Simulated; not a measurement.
# Thermal expansion of BAs

BAs (space group F4̄3m, No. 216), with a = 4.809 Å. Computed with PBE phonons from the program in the quasi-harmonic approximation.

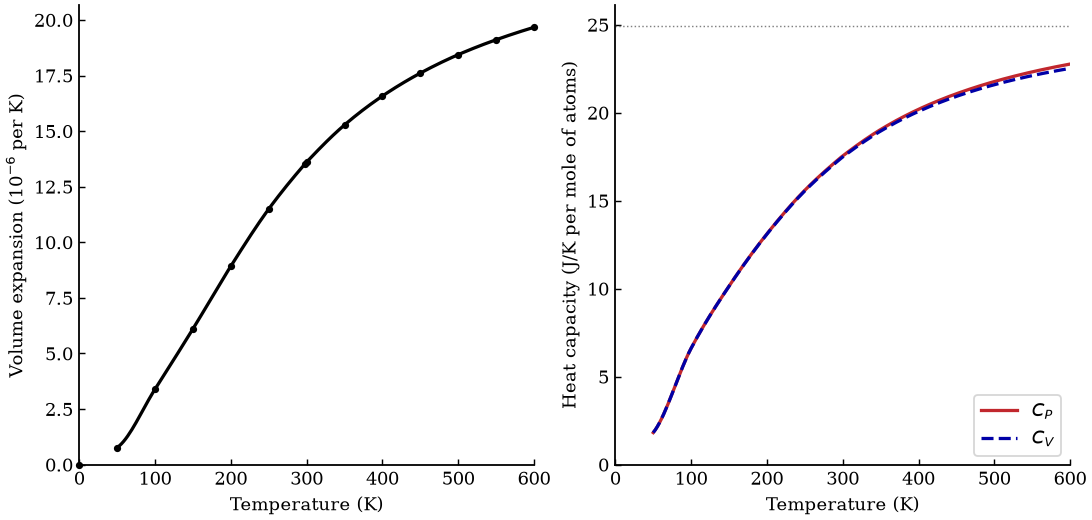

At 300 K the volume grows by 13.6 × 10⁻⁶ per kelvin, which is 4.5 × 10⁻⁶ for a length. At 600 K the heat capacity at constant pressure exceeds that at constant volume by 0.2 J/K per mole of atoms. These are quasi-harmonic values: phonons at several volumes, no other anharmonic effects.

The run (DFPT phonons and thermal expansion, PBE, BAs, 2 atoms, k-mesh 12×12×12, cutoff 487.2 eV, q-mesh 4×4×4) took 12 min on 4 threads of Arm Neoverse V2, shared host.
